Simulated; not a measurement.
# H3O− (quintet): wave-function methods side by side, aug-cc-pVDZ, part 2 of 2

Gaussian basis; aug-cc-pVDZ, core rule «outside noble gas», up to 1 orbitals frozen. Earlier steps stand in the parts before.

### Step 7. CCSDT(Q) on ROHF

Contents of in.yaml:

```yaml
crystal:
  periodic: [false, false, false]
  atoms:
    - {symbol: O, position_ang: [0.053909, -0.002347, 0.000000]}
    - {symbol: H, position_ang: [-0.277338, 0.934360, 0.000002]}
    - {symbol: H, position_ang: [-0.289188, -0.448554, 0.883737]}
    - {symbol: H, position_ang: [-0.289189, -0.448551, -0.883738]}
basis:
  gaussian: {orbitals: aug-cc-pVDZ}
total_charge: -1
magnetization: {spin_polarized: false, initial_magnetization: 4}
correlation: {method: ccsdt_q, electrons: outside_noble_gas}
```

Command:

```bash
$ dft run in.yaml --threads 1 --pin off --events-out ev --progress --plain --max-ram 2393MiB
```

What it wrote (excerpt; [...] marks lines left out):

```text
Functional definition: HF
  name "HF"
  cite "Fock, Z. Phys. 61, 126 (1930) doi:10.1007/BF01340294"
  parent pbe
[...]
825 factors; integrals over basis functions are off by at most 2.2e-7 eV
[...]
a density is far from that of the atoms, so the factors are made again for it
847 factors; integrals over basis functions are off by at most 1.1e-7 eV
[...]
mean field -2071.68514395 eV, -76.1330248015 hartree, gradient 1.9e-6 eV, S^2 6.000000; 11 other end points of the search recorded, 0 dependent functions left out
[...]
determinant -2071.68514395 eV, -76.1330248015 hartree, with singles and doubles -2077.45660546 eV, -76.3451221000 hartree
determinant -2069.87750056 eV, -76.0665951321 hartree, with singles and doubles -2075.69203898 eV, -76.2802754779 hartree
determinant -2069.60625027 eV, -76.0566268679 hartree, with singles and doubles -2075.51313041 eV, -76.2737007093 hartree
determinant -2069.08686716 eV, -76.0375398906 hartree, with singles and doubles -2074.94755010 eV, -76.2529160163 hartree
determinant -2068.36757725 eV, -76.0111064742 hartree, with singles and doubles -2074.50264482 eV, -76.2365660488 hartree
1 core orbitals not correlated: weight in the atoms' cores, before any rotation towards them, 1.000 or more for the frozen orbitals, at most 0.000 for the correlated occupied ones
reference -2071.68514395 eV, -76.1330248015 hartree; 7, 3 occupied and 42, 46 virtual orbitals, 847 factors
second order -5.13674102 eV of doubles, -0.11251689 eV of singles
cycle   1  -5.58700876 eV  change   -3.4e-1 eV  update   6.3e-2
[...]
cycle  19  -5.95617040 eV  change    7.8e-7 eV  update   6.4e-7
perturbative correction -0.00888961 eV, -0.0003266872 hartree
Total energy: -2077.65020396 eV, -76.3522367138 hartree
```

Wall time 50 s (1 thread of Arm Neoverse V1, shared host); peak memory 0.56 GiB.

From the report: correlation -5.9651 eV; T1 0.021; largest double amplitude 0.08.

### Step 8. CCSDT(Q) on UHF

in.yaml, as its differences from that of step 7:

```diff
@@ -10,3 +10,3 @@
 total_charge: -1
-magnetization: {spin_polarized: false, initial_magnetization: 4}
+magnetization: {spin_polarized: true, initial_magnetization: 4}
 correlation: {method: ccsdt_q, electrons: outside_noble_gas}
```

Launched as before.

What it wrote (excerpt; [...] marks lines left out):

```text
Functional definition: HF
  name "HF"
  cite "Fock, Z. Phys. 61, 126 (1930) doi:10.1007/BF01340294"
  parent pbe
[...]
825 factors; integrals over basis functions are off by at most 2.2e-7 eV
[...]
a density is far from that of the atoms, so the factors are made again for it
845 factors; integrals over basis functions are off by at most 1.7e-7 eV
[...]
mean field -2071.86273934 eV, -76.1395513118 hartree, gradient 1.5e-6 eV, S^2 6.009565; 10 other end points of the search recorded, 0 dependent functions left out
determinant -2071.86273934 eV, -76.1395513118 hartree, with singles and doubles -2077.46430643 eV, -76.3454051053 hartree
determinant -2070.04459780 eV, -76.0727358427 hartree, with singles and doubles -2075.69452952 eV, -76.2803670036 hartree
determinant -2069.77679139 eV, -76.0628941386 hartree, with singles and doubles -2075.51833018 eV, -76.2738917974 hartree
determinant -2069.27224863 eV, -76.0443525339 hartree, with singles and doubles -2074.94347043 eV, -76.2527660909 hartree
determinant -2069.21014813 eV, -76.0420703829 hartree, with singles and doubles -2074.96904601 eV, -76.2537059765 hartree
determinant -2069.13870405 eV, -76.0394448614 hartree, with singles and doubles -2074.92221272 eV, -76.2519848847 hartree
determinant -2068.52961252 eV, -76.0170611604 hartree, with singles and doubles -2074.51365028 eV, -76.2369704919 hartree
1 core orbitals not correlated: weight in the atoms' cores, before any rotation towards them, 1.000 or more for the frozen orbitals, at most 0.000 for the correlated occupied ones
reference -2071.86273934 eV, -76.1395513118 hartree; 7, 3 occupied and 42, 46 virtual orbitals, 845 factors
second order -5.04995848 eV of doubles, -0.00000000 eV of singles
cycle   1  -5.41041089 eV  change   -3.6e-1 eV  update   6.2e-2
[...]
cycle  19  -5.77957404 eV  change    5.7e-7 eV  update   6.3e-7
perturbative correction -0.00876483 eV, -0.0003221016 hartree
Total energy: -2077.65107821 eV, -76.3522688418 hartree
```

Run time: 45 s. Hardware: 1 thread of Arm Neoverse V1, shared host; peak memory 0.46 GiB.

From the report: ⟨S²⟩ of the determinant 6.010 (pure quintet: 6.00); correlation -5.7883 eV; T1 0.018; largest double amplitude 0.08.

### Step 9. CASSCF and MRCISD+Q, 10 electrons in 7 orbitals

in.yaml, as its differences from that of step 8:

```diff
@@ -10,3 +10,3 @@
 total_charge: -1
-magnetization: {spin_polarized: true, initial_magnetization: 4}
-correlation: {method: ccsdt_q, electrons: outside_noble_gas}
+magnetization: {spin_polarized: false, initial_magnetization: 4}
+correlation: {method: fic_mrcisd_q, electrons: outside_noble_gas, active_space: {window: {electrons: 10, orbitals: 7}, shells: [{species: H, l: s, shell: 1}, {species: O, l: s, shell: 2}, {species: O, l: p, shell: 2}]}}
```

The command is unchanged.

What it wrote (excerpt; [...] marks lines left out):

```text
Functional definition: HF
  name "HF"
  cite "Fock, Z. Phys. 61, 126 (1930) doi:10.1007/BF01340294"
  parent pbe
[...]
825 factors; integrals over basis functions are off by at most 2.2e-7 eV
[...]
a density is far from that of the atoms, so the factors are made again for it
847 factors; integrals over basis functions are off by at most 1.1e-7 eV
[...]
mean field -2071.68514395 eV, -76.1330248015 hartree, gradient 1.9e-6 eV, S^2 6.000000; 7 other end points of the search recorded, 0 dependent functions left out
reference -2071.68514395 eV, -76.1330248015 hartree; 8, 4 occupied and 42, 46 virtual orbitals, 847 factors
state -2071.69911976 eV, -76.1335384029 hartree
contracted CI cycle   1: correlation 0.00000000 eV, 0.0000000000 hartree, residual 2.55e1 eV
contracted CI cycle   2: correlation -5.33917391 eV, -0.1962110223 hartree, residual 3.48e0 eV
contracted CI cycle   3: correlation -5.49016747 eV, -0.2017599330 hartree, residual 8.78e-1 eV
contracted CI cycle   4: correlation -5.50030124 eV, -0.2021323423 hartree, residual 2.09e-1 eV
contracted CI cycle   5: correlation -5.50097985 eV, -0.2021572809 hartree, residual 6.29e-2 eV
contracted CI cycle   6: correlation -5.50104060 eV, -0.2021595132 hartree, residual 1.84e-2 eV
contracted CI cycle   7: correlation -5.50104599 eV, -0.2021597113 hartree, residual 5.26e-3 eV
contracted CI cycle   8: correlation -5.50104640 eV, -0.2021597264 hartree, residual 1.44e-3 eV
contracted CI cycle   9: correlation -5.50104643 eV, -0.2021597275 hartree, residual 3.33e-4 eV
state -2071.69911976 eV, -76.1335384029 hartree; corrected -2077.56456347 eV, -76.3490894838 hartree
Total energy: -2077.56456347 eV, -76.3490894838 hartree
Checks for a lower state left out: starts, orbital_swaps
```

Run time: 2.3 s. Hardware: 1 thread of Arm Neoverse V1, shared host.

From the report: 20 determinants; active occupations 2.00, 2.00, 2.00, 1.00, 1.00, 1.00, 1.00.

### Step 10. CASSCF and NEVPT2, 10 electrons in 7 orbitals

in.yaml, as its differences from that of step 9:

```diff
@@ -11,2 +11,2 @@
 magnetization: {spin_polarized: false, initial_magnetization: 4}
-correlation: {method: fic_mrcisd_q, electrons: outside_noble_gas, active_space: {window: {electrons: 10, orbitals: 7}, shells: [{species: H, l: s, shell: 1}, {species: O, l: s, shell: 2}, {species: O, l: p, shell: 2}]}}
+correlation: {method: sc_nevpt2, electrons: outside_noble_gas, active_space: {window: {electrons: 10, orbitals: 7}, shells: [{species: H, l: s, shell: 1}, {species: O, l: s, shell: 2}, {species: O, l: p, shell: 2}]}}
```

Launched as before.

What it wrote (excerpt; [...] marks lines left out):

```text
Functional definition: HF
  name "HF"
  cite "Fock, Z. Phys. 61, 126 (1930) doi:10.1007/BF01340294"
  parent pbe
[...]
825 factors; integrals over basis functions are off by at most 2.2e-7 eV
[...]
a density is far from that of the atoms, so the factors are made again for it
847 factors; integrals over basis functions are off by at most 1.1e-7 eV
[...]
mean field -2071.68514395 eV, -76.1330248015 hartree, gradient 1.9e-6 eV, S^2 6.000000; 7 other end points of the search recorded, 0 dependent functions left out
reference -2071.68514395 eV, -76.1330248015 hartree; 8, 4 occupied and 42, 46 virtual orbitals, 847 factors
state -2071.69911976 eV, -76.1335384029 hartree
state -2071.69911976 eV, -76.1335384029 hartree; corrected -2076.26931263 eV, -76.3014898931 hartree
Total energy: -2076.26931263 eV, -76.3014898931 hartree
Checks for a lower state left out: starts, orbital_swaps
```

Wall time 1.5 s (1 thread of Arm Neoverse V1, shared host).

From the report: 20 determinants; active occupations 2.00, 2.00, 2.00, 1.00, 1.00, 1.00, 1.00.

### Step 11. How many determinants matter

Natural occupations of the CASSCF valence state about the gap (report; correlated orbitals 3 to 7): 2.000, 1.000, 1.000, 1.000, 1.000. The count of effectively unpaired electrons, Σ n²(2 − n)², is 4.00; a single determinant of this spin has 4.

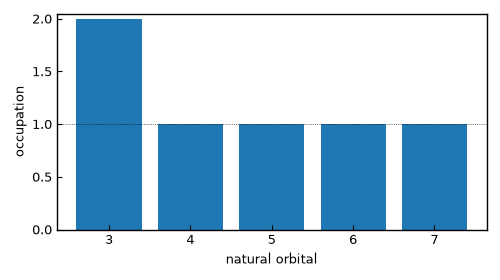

Natural occupations of the CASSCF valence state.

### Step 12. All levels against the top one

The yardstick is UCCSDT(Q), where the cluster series has nearly closed. Rows without a time come out of other runs: HF, MP2 and CCSD of CCSD(T), CCSDT of CCSDT(Q), CASSCF and MRCISD of the multireference runs. The times of RCCSD(T), UCCSD(T) include forces.

Differences are taken before rounding.

| method | energy from the lowest RHF (meV) | from UCCSDT(Q) (meV) | time |
| --- | --- | --- | --- |
| RHF | 0.0 | +5965.9 |  |
| UHF | -177.6 | +5788.3 |  |
| RMP2 | -5249.2 | +716.7 |  |
| UMP2 | -5227.5 | +738.4 |  |
| CISD | -5551.2 | +414.7 | 18 s |
| RCCSD | -5791.5 | +174.4 |  |
| UCCSD | -5795.9 | +170.1 |  |
| RCCSD(T) | -5937.7 | +28.3 | 7 s |
| UCCSD(T) | -5938.0 | +27.9 | 7 s |
| BCCD(T) | -5938.0 | +27.9 | 3.7 s |
| RCCSDT | -5956.2 | +9.8 |  |
| UCCSDT | -5957.2 | +8.8 |  |
| RCCSDT(Q) | -5965.1 | +0.9 | 50 s |
| UCCSDT(Q) | -5965.9 | 0 | 45 s |
| CASSCF valence | -14.0 | +5952.0 |  |
| NEVPT2 valence | -4584.2 | +1381.8 | 1.5 s |
| MRCISD valence | -5515.0 | +450.9 |  |
| MRCISD+Q valence | -5879.4 | +86.5 | 2.3 s |

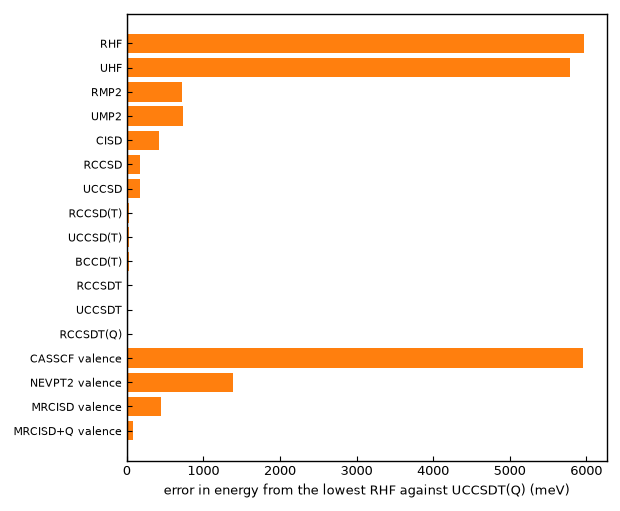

How far each level lands from UCCSDT(Q).

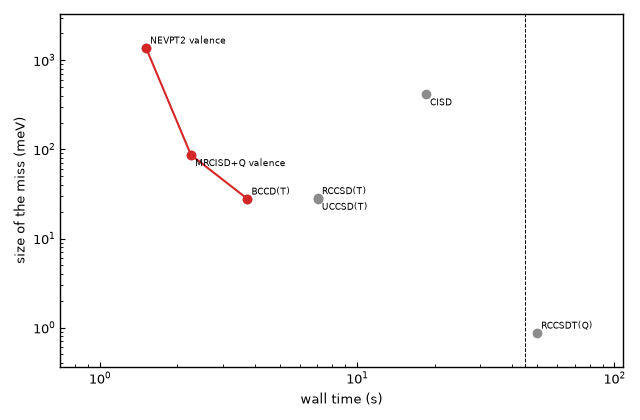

Accuracy for the time spent; red marks the levels that beat every quicker one drawn (of those quicker than the yardstick), and the dashed line is the time of UCCSDT(Q). Times are from a shared host.

### Step 13. Results

The summary covers parts 1 to 2.

| quantity | value |
| --- | --- |
| UCCSDT(Q) below the RHF energy | -5.9659 eV |
| RMP2 from UCCSDT(Q) | +716.7 meV |
| UMP2 from UCCSDT(Q) | +738.4 meV |
| RCCSD from UCCSDT(Q) | +174.4 meV |
| RCCSD(T) from UCCSDT(Q) | +28.3 meV |
| UCCSD(T) from UCCSDT(Q) | +27.9 meV |
| RCCSDT(Q) from UCCSDT(Q) | +0.9 meV |
| NEVPT2 valence from UCCSDT(Q) | +1381.8 meV |
| MRCISD+Q valence from UCCSDT(Q) | +86.5 meV |
| levels within 1 kcal/mol (43 meV) | RCCSD(T), UCCSD(T), BCCD(T), RCCSDT, UCCSDT, RCCSDT(Q) |
| T1 diagnostic | 0.020 |
| effectively unpaired electrons | 4.00 |

RCCSD(T) misses by +28.3 meV, 0.5 % of the correlation energy. One determinant dominates. Of the multireference levels listed MRCISD+Q valence comes nearest in total energy (+86.5 meV), which doesn't show that its space is the better one. These misses are within one basis, not against nature; the frozen cores of restricted and unrestricted runs differ, which can shift their rows.

For cost: BCCD(T) gets within 27.9 meV in 3.7 s, where UCCSDT(Q) took 45 s; the quickest level in the cost chart, NEVPT2 valence, takes 1.5 s and misses by 1381.8 meV.
